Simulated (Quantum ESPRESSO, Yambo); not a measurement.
# A GW run on SnS2 (Berndtite-2T) in Yambo, with inputs changed

Aim: change inputs of a GW run on SnS2 (Berndtite-2T) and see what moves.

Program: Yambo 5.3.0. Level of theory: PBE and many-body steps on it, plane waves. Results are calculated unless marked as measured.

The database entry behind the starting cell differs from later determinations by our own check (c about 0.5 % short), so it need not match the best structure at ambient conditions.

### Step 1. The starting structure

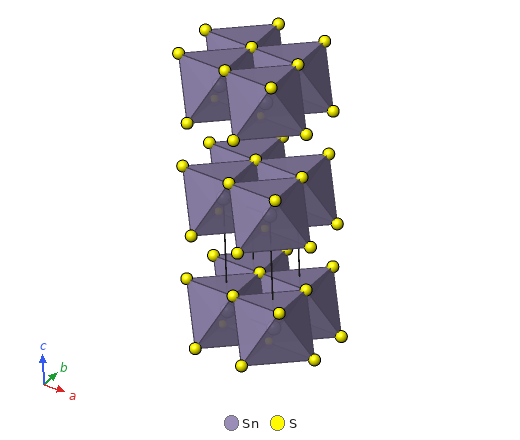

Start, viewed slightly off an axis; tin purple, sulfur yellow. 1×1×2 cells are drawn. Some periodic images of atoms are drawn too.

Coordinates:

```
Sn S
1.0
     3.63900    0.00000    0.00000
    -1.81950    3.15147    0.00000
     0.00000    0.00000    5.86800
Sn S
1 2
Direct
  0.00000 0.00000 0.00000
  0.33333 0.66667 0.25000
  0.66667 0.33333 0.75000
```

The cell and positions come from the Crystallography Open Database and are kept as given unless a step says otherwise.

### Step 2. Base

This step: Yambo 5.3.0; G0W0 on PBE, plane waves, norm-conserving pseudopotentials.

Now the one-shot GW correction: screening in the RPA, then the self-energy of the levels asked for.

File gw2.in:

```
HF_and_locXC
gw0
dyson
ppa
em1d
rim_cut
RandQpts= 1000000
RandGvec= 1 RL
EXXRLvcs= 84 Ry
VXCRLvcs= 336 Ry
Chimod= "HARTREE"
% BndsRnXp
 1 | 98 |
%
NGsBlkXp= 9 Ry
% LongDrXp
 1 | 1 | 1 |
%
% GbndRnge
 1 | 98 |
%
DysSolver= "n"
ExtendOut
PPAPntXp= 27.21138 eV
% QPkrange
 1 | 1 | 16 | 19 |
 11 | 11 | 16 | 19 |
%
```

The run is started by

```bash
> OMP_NUM_THREADS=1 mpirun -n 8 yambo -F gw2.in -J gw2 -C gw2 > gw2.log
```

Log:

```text
 Yambo, version 5.3.0

 [02] CORE Variables Setup
 =========================

  [... cell, symmetries and grids as in the set-up ...]

  [02.05] Energies & Occupations
  ==============================

  [X] === General ===
  [X] Electronic Temperature                        :  0.000000  0.000000 [eV K]
  [X] Bosonic    Temperature                        :  0.000000  0.000000 [eV K]
  [X] Finite Temperature mode                       : no
  [X] El. density                                   :  0.50524E+24 [cm-3]
  [X] Fermi Level                                   :  7.581525 [eV]

  [X] === Gaps and Widths ===
  [X] Conduction Band Min                           :  1.460547 [eV]
  [X] Valence Band Max                              :  0.000000 [eV]
  [X] Filled Bands                                  :  17
  [X] Empty Bands                                   :   18  217
  [X] Direct Gap                                    :  1.945998 [eV]
  [X] Direct Gap localized at k                     :  11
  [X] Indirect Gap                                  :  1.460547 [eV]
  [X] Indirect Gap between kpts                     :   1  11
  [X] Last valence band width                       :  1.432691 [eV]
  [X] 1st conduction band width                     :  1.663301 [eV]

 [03] Transferred momenta grid and indexing
 ==========================================

 IBZ Q-points                                      :  24
 BZ  Q-points                                      :  144

 K/Q-points units:
 rlu = crystal or reduced units; cc = cartesian coordinates; iku = interal k-units

 Q [ 1]         [rlu]:  0.000000  0.000000  0.000000
 Q [ 2]         [rlu]:  0.000000  0.000000  0.250000
 Q [ 3]         [rlu]:  0.000000  0.000000 -0.500000
 Q [ 4]         [rlu]: -0.14150E-16  0.16667       0.0000
 Q [ 5]         [rlu]: -0.14150E-16  0.16667      0.25000
 Q [ 6]         [rlu]: -0.14150E-16  0.16667     -0.50000
 Q [ 7]         [rlu]: -0.28299E-16  0.33333       0.0000
 Q [ 8]         [rlu]: -0.28299E-16  0.33333      0.25000
 Q [ 9]         [rlu]: -0.28299E-16  0.33333     -0.50000
 Q [10]         [rlu]:  0.42449E-16 -0.50000       0.0000
     [... 12 further rows ...]
 Q [23]         [rlu]: -0.28299E-16  0.33333     -0.25000
 Q [24]         [rlu]: -0.166667  0.500000 -0.250000

 [04] Coloumb potential Random Integration (RIM)
 ===============================================

  [04.01] RIM initialization
  ==========================

  * Diagonal components only detected *

  8 x (sBL volume)        :  0.030345 [a.u.]
  sBZ random points       :  1000000
  Points outside the sBZ  :   7994252
  RL volume               :  0.546208 [a.u.]
  Integrated volume       :  0.546601 [a.u.]

  [04.02] RIM integrals
  =====================

  Gamma point sphere radius             :  0.056578 [a.u.]
  Points outside the sphere             :   799585
  [Int_sBZ(q=0) 1/q^2]*(Vol_sBZ)^(-1/3) =:  7.695732
                                 should be <:  7.795600

  Summary of Coulomb integrals for non-metallic bands |Q|[au] RIM/Bare

  Q [1] 0.100000E-4 0.987189 * Q [2] 0.141655 0.994503
  Q [4] 0.175840 1.082963 * Q [22] 0.225800 1.046350
  Q [5] 0.225800 1.044744 * Q [3] 0.283309 1.007194
  Q [13] 0.304563 1.028943 * Q [6] 0.333442 1.013090
  Q [14] 0.335894 1.021630 * Q [7] 0.351680 1.021793
  Q [23] 0.379137 1.017847 * Q [8] 0.379137 1.017330
[...]
Q [18] 0.544703 1.008181 * Q [11] 0.546207 1.009037
  Q [12] 0.598783 1.007100 * Q [19] 0.609127 1.007694
  Q [20] 0.625381 1.007025 * Q [21] 0.671788 1.005922

 [WARNING] [Xp] User bands 1-98 break level degeneracy

 [05] Dipoles
 ============

  [05.01] Setup: observables and procedures
  =========================================

  [WARNING] [x,Vnl] slows the Dipoles computation. To neglect it rename the ns.kb_pp file

 [06] Dynamic Dielectric Matrix (PPA)
 ====================================

 [SLK-Inversion]  Pools        :  2
 [SLK-Inversion]  BLACS grid   :  2  2

 [WR./gw2//ndb.pp]---------------------------------------------------------------
  Brillouin Zone Q/K grids (IBZ/BZ)                :   24  144   24  144
  RL vectors                                       :   7307 [WF]
  Coulomb cutoff potential                         : none
  Electronic Temperature                           :  0.000000 [K]
  Bosonic    Temperature                           :  0.000000 [K]
  PPA    diel. fun.  energies                      : Perdew, Burke & Ernzerhof(X)+Perdew, Burke & Ernzerhof(C)
  wavefunctions                                    : Perdew, Burke & Ernzerhof(X)+Perdew, Burke & Ernzerhof(C)
  Global Gauge                                     : length
  X matrix size                                    :  221
  X band range                                     :    1   98
  X e/h energy range                               : -1.000000 -1.000000 [eV]
  X Time ordering                                  : R
  X Hxc Kernel                                     : HARTREE
  X Drude frequency                                :  0.000000  0.000000
  X poles                                          :  100.0000 [o/o]
  RL vectors in the sum                            :   7307
  [r,Vnl] included                                 : yes
  Field direction                                  :  0.577350E-5  0.577350E-5  0.577350E-5
  BZ energy Double Grid                            : no
  BZ energy DbGd points                            : 0
  BZ Q point size factor                           : -1.000000
  X Optical Averaged directions                    : none

 [07] Local Exchange-Correlation + Non-Local Fock
 ================================================

 [VXC] Plane waves :   47183
 [EXS] Plane waves :   5895

 QP @ state[ 1 ] K range:  1  1
 QP @ state[ 1 ] b range:  16  19
 QP @ state[ 2 ] K range:  11  11
 QP @ state[ 2 ] b range:  16  19

 [xc] Functional : Perdew, Burke & Ernzerhof(X)+Perdew, Burke & Ernzerhof(C)
 [xc] LIBXC used to calculate xc functional
  PP Number of Atomic Species                      :  2
  NLCC RL compoments                               :   47183
  PP Number of Atomic Species                      :  2
  NLCC RL compoments                               :   47183

 [xc] E_xc :  -22.39318 [Ha]
      E_xc :  -44.78637 [Ry]

  Local XC kind (lXC) : Perdew, Burke & Ernzerhof(X)+Perdew, Burke & Ernzerhof(C)
  Non-Local XC kind (nlXC) : Hartree-Fock

  Corrections @ K [1] :  [eV]
 <16|nlXC|16> = -16.15252  0.96460E-17 <16|lXC|16> = -13.65703  0.000000
 <17|nlXC|17> = -16.29551  0.54443E-17 <17|lXC|17> = -13.51834 -0.47204E-16
 <18|nlXC|18> = -9.435944  0.56519E-18 <18|lXC|18> = -13.12503  0.000000
 <19|nlXC|19> = -6.686185 -0.90128E-18 <19|lXC|19> = -10.99499 -0.75527E-15

  Corrections @ K [11] :  [eV]
 <16|nlXC|16> = -15.93124  0.33800E-17 <16|lXC|16> = -12.98298  0.000000
 <17|nlXC|17> = -16.09175 -0.15421E-16 <17|lXC|17> = -13.46680  0.37763E-15
 <18|nlXC|18> = -9.125205  0.10762E-17 <18|lXC|18> = -12.61169 -0.23602E-16
 <19|nlXC|19> = -6.365579  0.17014E-17 <19|lXC|19> = -10.77225  0.000000

 [08] Dyson equation: Newton solver
 ==================================

  [08.01] G0W0 (W PPA)
  ====================

  [  GW  ] Bands range     :    1   98
  [GW/PPA] G damping       :  0.100000 [eV]

  QP @ state[ 1 ] K range:  1  1
  QP @ state[ 1 ] b range:  16  19
  QP @ state[ 2 ] K range:  11  11
  QP @ state[ 2 ] b range:  16  19

   Sc/G bands                                       :    1   98
   Sc/G damping                                     :  0.100000 ev
   Sc bands terminator                              : no
   Sx RL components                                 :   5895

   QP @ state[ 1 ] K range                          :  1  1
   QP @ state[ 1 ] b range                          :  16  19
   QP @ state[ 2 ] K range                          :  11  11
   QP @ state[ 2 ] b range                          :  16  19
   GF energies kind                                 : Perdew, Burke & Ernzerhof(X)+Perdew, Burke & Ernzerhof(C)
   GF WF`s kind                                     : Perdew, Burke & Ernzerhof(X)+Perdew, Burke & Ernzerhof(C)
   Xs energies kind                                 : Perdew, Burke & Ernzerhof(X)+Perdew, Burke & Ernzerhof(C)
   Xs WF`s kind                                     : Perdew, Burke & Ernzerhof(X)+Perdew, Burke & Ernzerhof(C)

 [11] Game Over & Game summary
```

Wall time 5 min (8 MPI ranks of AMD EPYC 7R43, shared host); peak memory 6.4 GiB; 39 min of CPU time.

Numbers from this step:

| Item | Value |
| --- | --- |
| G0W0 gap on the points computed | 2.442 eV |
| starting gap on the mesh | 1.461 eV |
| k of the valence top | 0, 0, 0 |
| k of the conduction bottom | 0, -0.5, 0.25 |
| least direct G0W0 gap on the computed points | 2.895 eV |
| Z at the valence top | 0.7724 |
| Z at the conduction bottom | 0.8005 |

The gap on the mesh goes from 1.46 eV to 2.44 eV, a correction of +0.98 eV.

### Step 3. Exchange cutoff

gw6.in, as its differences from gw2.in of step 2:

```diff
@@ -8,3 +8,3 @@
 RandGvec= 1 RL
-EXXRLvcs= 84 Ry
+EXXRLvcs= 21 Ry
 VXCRLvcs= 336 Ry
```

The run is started by

```bash
> OMP_NUM_THREADS=1 mpirun -n 8 yambo -F gw6.in -J gw6,gw2_W -C gw6 > gw6.log
```

Log:

```text
 Yambo, version 5.3.0

 [02] CORE Variables Setup
 =========================

  [... cell, symmetries and grids as in the set-up ...]

  [02.05] Energies & Occupations
  ==============================

  [X] === General ===
  [X] Electronic Temperature                        :  0.000000  0.000000 [eV K]
  [X] Bosonic    Temperature                        :  0.000000  0.000000 [eV K]
  [X] Finite Temperature mode                       : no
  [X] El. density                                   :  0.50524E+24 [cm-3]
  [X] Fermi Level                                   :  7.581525 [eV]

  [X] === Gaps and Widths ===
  [X] Conduction Band Min                           :  1.460547 [eV]
  [X] Valence Band Max                              :  0.000000 [eV]
  [X] Filled Bands                                  :  17
  [X] Empty Bands                                   :   18  217
  [X] Direct Gap                                    :  1.945998 [eV]
  [X] Direct Gap localized at k                     :  11
  [X] Indirect Gap                                  :  1.460547 [eV]
  [X] Indirect Gap between kpts                     :   1  11
  [X] Last valence band width                       :  1.432691 [eV]
  [X] 1st conduction band width                     :  1.663301 [eV]

 [03] Transferred momenta grid and indexing
 ==========================================

 IBZ Q-points                                      :  24
 BZ  Q-points                                      :  144

 K/Q-points units:
 rlu = crystal or reduced units; cc = cartesian coordinates; iku = interal k-units

 Q [ 1]         [rlu]:  0.000000  0.000000  0.000000
 Q [ 2]         [rlu]:  0.000000  0.000000  0.250000
 Q [ 3]         [rlu]:  0.000000  0.000000 -0.500000
[...]
Q [ 8]         [rlu]: -0.28299E-16  0.33333      0.25000
 Q [ 9]         [rlu]: -0.28299E-16  0.33333     -0.50000
 Q [10]         [rlu]:  0.42449E-16 -0.50000       0.0000
     [... 12 further rows ...]
 Q [23]         [rlu]: -0.28299E-16  0.33333     -0.25000
 Q [24]         [rlu]: -0.166667  0.500000 -0.250000

 [04] Coloumb potential Random Integration (RIM)
 ===============================================

 Summary of Coulomb integrals for non-metallic bands |Q|[au] RIM/Bare

 Q [1] 0.100000E-4 0.987189 * Q [2] 0.141655 0.994503
 Q [4] 0.175840 1.082963 * Q [22] 0.225800 1.046350
 Q [5] 0.225800 1.044744 * Q [3] 0.283309 1.007194
[...]
Q [12] 0.598783 1.007100 * Q [19] 0.609127 1.007694
 Q [20] 0.625381 1.007025 * Q [21] 0.671788 1.005922

 [WARNING] [Xp] User bands 1-98 break level degeneracy

 [05] Dipoles
 ============

  [05.01] Setup: observables and procedures
  =========================================

 [06] Dynamic Dielectric Matrix (PPA)
 ====================================

   Sc/G bands                                       :    1   98
   Sc/G damping                                     :  0.100000 ev
   Sc bands terminator                              : no
   Sx RL components                                 :   725

   QP @ state[ 1 ] K range                          :  1  1
   QP @ state[ 1 ] b range                          :  16  19
   QP @ state[ 2 ] K range                          :  11  11
   QP @ state[ 2 ] b range                          :  16  19
   GF energies kind                                 : Perdew, Burke & Ernzerhof(X)+Perdew, Burke & Ernzerhof(C)
   GF WF`s kind                                     : Perdew, Burke & Ernzerhof(X)+Perdew, Burke & Ernzerhof(C)
   Xs energies kind                                 : Perdew, Burke & Ernzerhof(X)+Perdew, Burke & Ernzerhof(C)
   Xs WF`s kind                                     : Perdew, Burke & Ernzerhof(X)+Perdew, Burke & Ernzerhof(C)

 [11] Game Over & Game summary
```

The job ended after 60 s (8 MPI ranks; peak memory 6.3 GiB).

Numbers from this step:

* G0W0 gap on the points computed: 2.652 eV
* starting gap on the mesh: 1.461 eV
* k of the valence top: 0, 0, 0
* k of the conduction bottom: 0, -0.5, 0.25
* least direct G0W0 gap on the computed points: 3.049 eV
* Z at the valence top: 0.7724
* Z at the conduction bottom: 0.8005

### Step 4. Exchange cutoff of one rydberg

gw8.in, as its differences from gw6.in of step 3:

```diff
@@ -8,3 +8,3 @@
 RandGvec= 1 RL
-EXXRLvcs= 21 Ry
+EXXRLvcs= 1 Ry
 VXCRLvcs= 336 Ry
```

The run is started by

```bash
> OMP_NUM_THREADS=1 mpirun -n 8 yambo -F gw8.in -J gw8,gw2_W -C gw8 > gw8.log
```

Log:

```text
 Yambo, version 5.3.0

 [02] CORE Variables Setup
 =========================

  [... cell, symmetries and grids as in the set-up ...]

  [02.05] Energies & Occupations
  ==============================

  [X] === General ===
  [X] Electronic Temperature                        :  0.000000  0.000000 [eV K]
  [X] Bosonic    Temperature                        :  0.000000  0.000000 [eV K]
  [X] Finite Temperature mode                       : no
  [X] El. density                                   :  0.50524E+24 [cm-3]
  [X] Fermi Level                                   :  7.581525 [eV]

  [X] === Gaps and Widths ===
  [X] Conduction Band Min                           :  1.460547 [eV]
  [X] Valence Band Max                              :  0.000000 [eV]
  [X] Filled Bands                                  :  17
  [X] Empty Bands                                   :   18  217
  [X] Direct Gap                                    :  1.945998 [eV]
  [X] Direct Gap localized at k                     :  11
  [X] Indirect Gap                                  :  1.460547 [eV]
  [X] Indirect Gap between kpts                     :   1  11
  [X] Last valence band width                       :  1.432691 [eV]
  [X] 1st conduction band width                     :  1.663301 [eV]

 [03] Transferred momenta grid and indexing
 ==========================================

 IBZ Q-points                                      :  24
 BZ  Q-points                                      :  144

 K/Q-points units:
 rlu = crystal or reduced units; cc = cartesian coordinates; iku = interal k-units

 Q [ 1]         [rlu]:  0.000000  0.000000  0.000000
 Q [ 2]         [rlu]:  0.000000  0.000000  0.250000
 Q [ 3]         [rlu]:  0.000000  0.000000 -0.500000
[...]
Q [ 8]         [rlu]: -0.28299E-16  0.33333      0.25000
 Q [ 9]         [rlu]: -0.28299E-16  0.33333     -0.50000
 Q [10]         [rlu]:  0.42449E-16 -0.50000       0.0000
     [... 12 further rows ...]
 Q [23]         [rlu]: -0.28299E-16  0.33333     -0.25000
 Q [24]         [rlu]: -0.166667  0.500000 -0.250000

 [04] Coloumb potential Random Integration (RIM)
 ===============================================

 Summary of Coulomb integrals for non-metallic bands |Q|[au] RIM/Bare

 Q [1] 0.100000E-4 0.987189 * Q [2] 0.141655 0.994503
 Q [4] 0.175840 1.082963 * Q [22] 0.225800 1.046350
 Q [5] 0.225800 1.044744 * Q [3] 0.283309 1.007194
[...]
Q [12] 0.598783 1.007100 * Q [19] 0.609127 1.007694
 Q [20] 0.625381 1.007025 * Q [21] 0.671788 1.005922

 [WARNING] [Xp] User bands 1-98 break level degeneracy

 [05] Dipoles
 ============

  [05.01] Setup: observables and procedures
  =========================================

 [06] Dynamic Dielectric Matrix (PPA)
 ====================================

   Sc/G bands                                       :    1   98
   Sc/G damping                                     :  0.100000 ev
   Sc bands terminator                              : no
   Sx RL components                                 :   9

   QP @ state[ 1 ] K range                          :  1  1
   QP @ state[ 1 ] b range                          :  16  19
   QP @ state[ 2 ] K range                          :  11  11
   QP @ state[ 2 ] b range                          :  16  19
   GF energies kind                                 : Perdew, Burke & Ernzerhof(X)+Perdew, Burke & Ernzerhof(C)
   GF WF`s kind                                     : Perdew, Burke & Ernzerhof(X)+Perdew, Burke & Ernzerhof(C)
   Xs energies kind                                 : Perdew, Burke & Ernzerhof(X)+Perdew, Burke & Ernzerhof(C)
   Xs WF`s kind                                     : Perdew, Burke & Ernzerhof(X)+Perdew, Burke & Ernzerhof(C)

 [11] Game Over & Game summary
```

It took 61 s on 8 MPI ranks; peak memory 6.3 GiB.

The run ended normally, though the input holds a fault or crude settings.

The fault put into this input: exchange cutoff of one rydberg. It printed a gap of 1.89 eV, an artefact of the input.

### Step 5. Side by side

Times are wall times on 8 MPI ranks of AMD EPYC 7R43, shared host, good to a factor of about two.

```tsv
run	mesh	bands	screening cutoff (eV)	DFT gap (eV)	gap on the mesh (eV)	direct (eV)	time
base	6×6×4	98	122.5	1.461	2.442	2.895	5 min
exchange cutoff	6×6×4	98	122.5	1.461	2.652	3.049	60 s
```

### Step 6. Summary of results

```
base            : 2.442 eV
exchange cutoff : 2.652 eV
known limits    : not at the basis limit; no spin-orbit coupling
```

In words: Exchange cutoff: +0.211 eV against base (keys changed: EXXRLvcs). Bands and cutoff are finite, so the gap is not at the basis limit. The miss can reach some tenths of an eV and take either sign; the mesh is an error of its own. In the G0W0 runs levels were corrected at 2 k points alone, so a gap called «on the mesh» is the least over those, and an edge elsewhere would be missed. The many-body steps are scalar-relativistic: spin-orbit coupling is not in them.

[Paths, hosts, dates, memory and timing lines, banners, echoed tables and standing remarks are left out of the program output.]

[Logs are printed without paths, hosts, clocks, repeated set-up lines and the standing remarks that a program may print on its own settings, such as how far it seeks lower states.]

[Runs of the session that timed out or met a known fault of the program may be left out.]

[Hosts, paths, dates, database ids (printed as entryN), source tags and the programs' standing remarks are cut or masked in the printed files.]

[This study's Quantum ESPRESSO runs used version 7.5.]
